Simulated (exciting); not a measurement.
# A series of single points on Ce

System: Ce (1 atom in the cell).
Method: Kohn-Sham DFT of a periodic cell, PBE, all-electron LAPW+lo, shipped species files, spin-polarised (exciting sodium).

The 7 runs differ only in the geometry, by an even scaling of the cell at fixed fractional positions. The structure derives from an entry of the Crystallography Open Database.

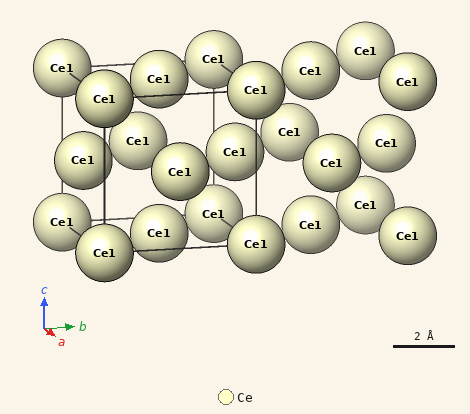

Figure 1. The structure of run 4 (spheres-only view of the cell 4 times as large as that of the calculation, set on its symmetry axes, repeated 1 × 2 × 1, seen slightly off an axis; atoms are numbered from 1 in the order of the input). An atom can appear more than once, as a periodic image.

**Input of run 4**
```
<input>
  <title>Ce</title>
  <structure speciespath="./" tshift="false">
    <crystal scale="1">
      <basevect>0.000000000000 4.876627237209 4.876627237209</basevect>
      <basevect>4.876627237209 0.000000000000 4.876627237209</basevect>
      <basevect>4.876627237209 4.876627237209 0.000000000000</basevect>
    </crystal>
    <species speciesfile="Ce.xml" rmt="2.3">
      <atom coord="0.000000000000 0.000000000000 0.000000000000" bfcmt="0 0 -8"/>
    </species>
  </structure>
  <groundstate do="fromscratch" ngridk="9 9 9" rgkmax="9.5" gmaxvr="14" lmaxapw="10" lmaxmat="10" lmaxvr="8" xctype="GGA_PBE" stype="Fermi Dirac" swidth="0.00183747" nempty="22" ValenceRelativity="iora*" epsengy="1e-05" epspot="1e-05" maxscl="90" tforce="true" outputlevel="normal">
    <spin reducebf="0.5"/>
  </groundstate>
  <properties>
    <chargedensityplot>
      <plot3d>
        <box grid="19 19 19">
          <origin coord="0 0 0"/>
          <point coord="1 0 0"/>
          <point coord="0 1 0"/>
          <point coord="0 0 1"/>
        </box>
      </plot3d>
    </chargedensityplot>
    <elfplot>
      <plot3d>
        <box grid="19 19 19">
          <origin coord="0 0 0"/>
          <point coord="1 0 0"/>
          <point coord="0 1 0"/>
          <point coord="0 0 1"/>
        </box>
      </plot3d>
    </elfplot>
    <exccplot>
      <plot3d>
        <box grid="19 19 19">
          <origin coord="0 0 0"/>
          <point coord="1 0 0"/>
          <point coord="0 1 0"/>
          <point coord="0 0 1"/>
        </box>
      </plot3d>
    </exccplot>
  </properties>
</input>
```

Command:
```bash
OMP_NUM_THREADS=1 exciting_smp
```

Lattice vectors (Å) and fractional positions of run 4:
```
   0.000000    2.580600    2.580600
   2.580600    0.000000    2.580600
   2.580600    2.580600    0.000000
Ce  0.000000  0.000000  0.000000
```

Run 2 has the same physical settings and fractional positions; its lattice vectors (Å) are:
```
   0.000000    2.545723    2.545723
   2.545723    0.000000    2.545723
   2.545723    2.545723    0.000000
```

**Results, with one run withheld**

```tsv
run	volume per atom (Å³)	free energy per atom, from the lowest run given (meV)
1	32.309	0.00
2	32.996	?
3	33.684	42.24
4	34.371	65.34
5	35.058	86.67
6	35.746	109.01
7	36.433	130.64
```

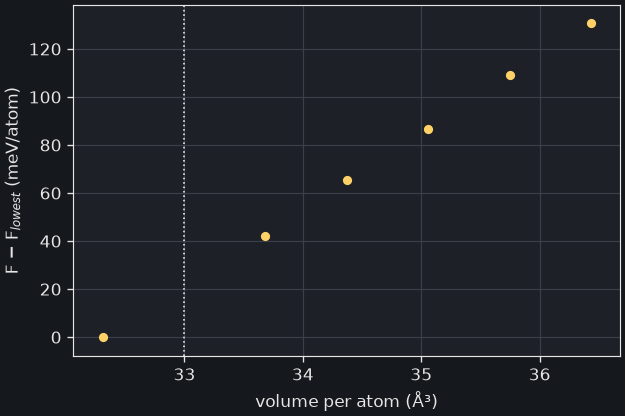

Figure 2. Free energy per atom of the runs given; the dotted line marks run 2.

What should run 2 give?

A cubic polynomial in V^(−2/3) (the Birch–Murnaghan form), fitted to the 6 runs given, misses them by at most 0.60 meV per atom. With x = V^(−2/3) − 0.09426 Å⁻², it reads F = 70.703 − 17829 x + 2.3097e+05 x² + 2.4294e+07 x³ (meV per atom). At run 2 it gives 20.81 meV per atom, and the run itself gives 20.43. The fit has no minimum inside this range.

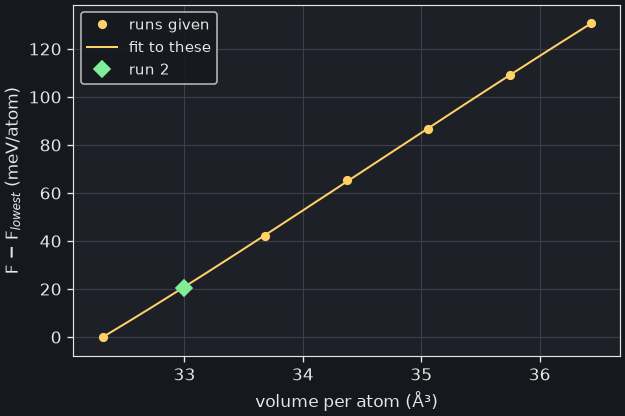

Figure 3. The fit and the withheld run.

**Some lines of the output (run 2)**
```
[...]
 Total energy                               :     -8865.36885514
 Fermi energy                               :         0.38095207
 DOS at Fermi energy (states/Ha/cell)       :       118.76798533
 Absolute change in total energy   (target) :  0.198815E-03  ( 0.100000E-04)
 Total energy                               :     -8865.36884716
 Fermi energy                               :         0.38095193
 DOS at Fermi energy (states/Ha/cell)       :       118.76791536
 Absolute change in total energy   (target) :  0.797845E-05  ( 0.100000E-04)
 Total energy                               :     -8865.36885278
 Fermi energy                               :         0.38095189
 DOS at Fermi energy (states/Ha/cell)       :       118.76791283
 Absolute change in total energy   (target) :  0.562005E-05  ( 0.100000E-04)
 Total energy                               :     -8865.36888227
 DOS at Fermi energy (states/Ha/cell)       :       118.76792140
```

Notes: Points of doubt noted for this run: forces with spin.

Wall-clock times: PBE equation of state (6 runs), 2.4 to 5.4 min each; PBE single point, 3.8 min. They ran on one thread of Arm Neoverse V1. Each time covers all that its run computed. The hosts were shared with other jobs.
